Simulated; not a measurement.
# Dielectric function of KCl

Sylvite (KCl), space group Fm3̄m (No. 225), a = 6.293 Å. The response was computed with r²SCAN, for independent particles, on a mesh of 8 × 8 × 8 k-points, with Gaussian lines of 0.25 eV full width.

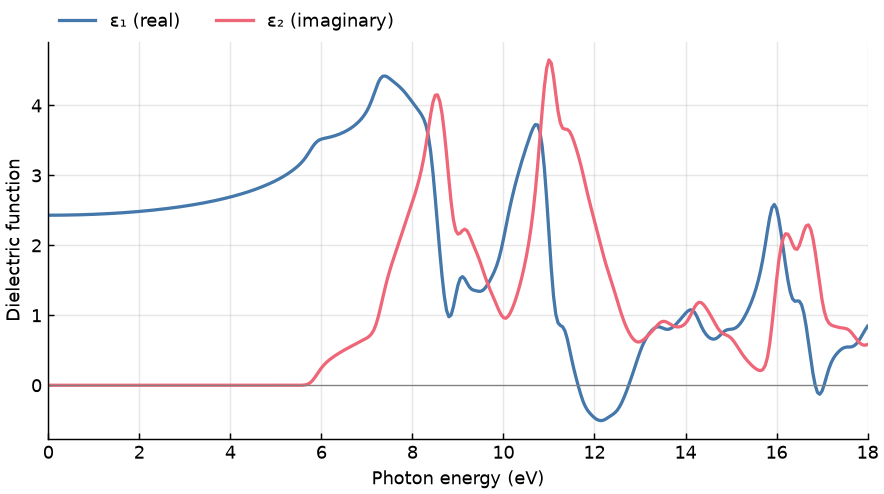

**What refractive index does the plot give for light well below the gap?** √2.43 = 1.56.

**At which photon energy is ε₂ largest?** At 11.0 eV.

Weak waves in the curves can still stem from the k-mesh. No excitons are included, and in a crystal with so wide a gap they dominate the measured onset. Local fields are left out too. The gap of r²SCAN is as a rule too small: direct transitions that show just above it here may need more energy in the real crystal.

The run (SCF and optical response, r2SCAN, KCl, 2 atoms, k-mesh 6×6×6, cutoff 500 eV, dense mesh 8×8×8) took 5.1 s on 4 threads of Intel Xeon Platinum 8559C (Emerald Rapids), shared host.
